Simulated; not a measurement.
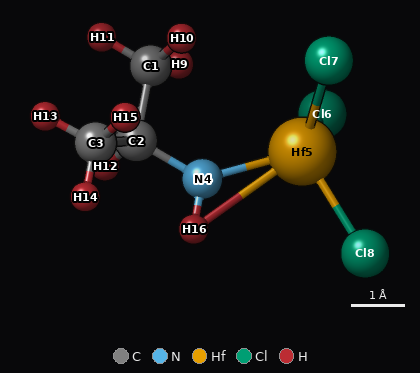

**Figure 1.** The structure as given in the input (ball-and-stick view, seen at a tilt; atoms are numbered from 1 in the order of the input). Sticks mark near contacts.

**C3H8Cl3HfN: single-point calculation**

C3H8Cl3HfN, multiplicity 3, computed with UKS PBE/def2-TZVP.

Some settings of this run were made unusual or wrong on purpose. The geometry comes from this level: PBE0-D4/def2-TZVP.

Input file
```yaml
crystal:
  periodic: [false, false, false]
  atoms:
    - {symbol: C, position_ang: [0.869501, 1.143182, 0.446965]}
    - {symbol: C, position_ang: [0.528461, -0.315060, 0.695394]}
    - {symbol: C, position_ang: [1.572717, -1.240125, 0.091106]}
    - {symbol: N, position_ang: [-0.797206, -0.611797, 0.162770]}
    - {symbol: Hf, position_ang: [-2.140143, 0.461489, -0.843353]}
    - {symbol: Cl, position_ang: [-2.834315, 2.280041, 0.470206]}
    - {symbol: Cl, position_ang: [-1.179919, 1.245631, -2.838017]}
    - {symbol: Cl, position_ang: [-3.893419, -1.027229, -1.256729]}
    - {symbol: H, position_ang: [0.135084, 1.809591, 0.907782]}
    - {symbol: H, position_ang: [0.916342, 1.353915, -0.626641]}
    - {symbol: H, position_ang: [1.845278, 1.386455, 0.870651]}
    - {symbol: H, position_ang: [0.507308, -0.477751, 1.782021]}
    - {symbol: H, position_ang: [2.557540, -1.046862, 0.523500]}
    - {symbol: H, position_ang: [1.325363, -2.288687, 0.275783]}
    - {symbol: H, position_ang: [1.632425, -1.089489, -0.989870]}
    - {symbol: H, position_ang: [-1.045017, -1.583312, 0.328441]}
basis:
  gaussian: {orbitals: def2-TZVP, final_grid: {core_spheres: 1, valence_spheres: 1, degree: 1}}
magnetization: {spin_polarized: true, initial_magnetization: 2}
hamiltonian: {xc: {name: PBE}}
scf: {lower_state_search: off}
```

Machine: 5 CPU threads, shared host.

Launch command:
```bash
dft run in.yaml --threads 5 --pin off --events-out ev --progress --plain --max-ram 66560MiB --backend cuda --devices 0, --max-vram 37GiB
```

The program's output
```
Functional definition: PBE
  name "PBE"
  cite "Perdew, Burke & Ernzerhof, Phys. Rev. Lett. 77, 3865 (1996) doi:10.1103/PhysRevLett.77.3865"
  parent pbe
  parameter kappa = 0.804
  parameter beta = 0.06672455060314922
  exchange = pbe_x(kappa = kappa, mu = beta*pi^2/3)
  correlation = pbe_c(beta = beta)
these checks for a lower state are left out or cut short: stability, starts, cluster_reference, orbital_swaps, neighbouring_geometries, increment
2160 factors; their error is unknown
mean field evaluation 1: about -43565.1523 eV, gradient 7.4e1 eV
mean field evaluation 2: about -43216.6488 eV, gradient 2.2e2 eV
mean field evaluation 4: about -43577.9400 eV, gradient 5.1e1 eV
mean field evaluation 8: about -43591.9267 eV, gradient 2.5e0 eV
mean field evaluation 16: about -44292.8258 eV, gradient 4.1e1 eV
mean field evaluation 32: about -44369.0382 eV, gradient 4.7e0 eV
a density is far from that of the atoms, so the factors are made again for it
2963 factors; integrals over basis functions are off by at most 1.2e-3 eV
mean field evaluation 64: about -44305.6603 eV, gradient 2.9e1 eV
mean field -44376.21625359 eV, -1630.7958680397 hartree, gradient 3.0e-6 eV, S^2 10.074459; 0 other end points of the search recorded, 0 dependent functions left out
reference -44376.21653952 eV, -1630.7958785476 hartree; 49, 47 occupied and 274, 276 virtual orbitals, 2963 factors
Total energy: -44376.21653952 eV, -1630.7958785476 hartree
Checks for a lower state left out: stability, starts, cluster_reference, orbital_swaps, neighbouring_geometries, increment
```

Outcome

```tsv
quantity	value
outcome	converged
total energy	−44376.2165 eV
⟨S²⟩	10.074
wall time	90 s (CPU time 92 s)
peak memory	1 GiB
```

What went wrong

The input was spoiled on purpose: grid. The program still converged, but the numbers can't be taken as results for the intended system. ⟨S²⟩ is 10.07 against 2.00 for a pure state: the solution is spin-contaminated.

Hardware: one NVIDIA H100 GPU, with 5 threads of AMD EPYC 7R13. The machine and GPU were shared, and the program was a development build.
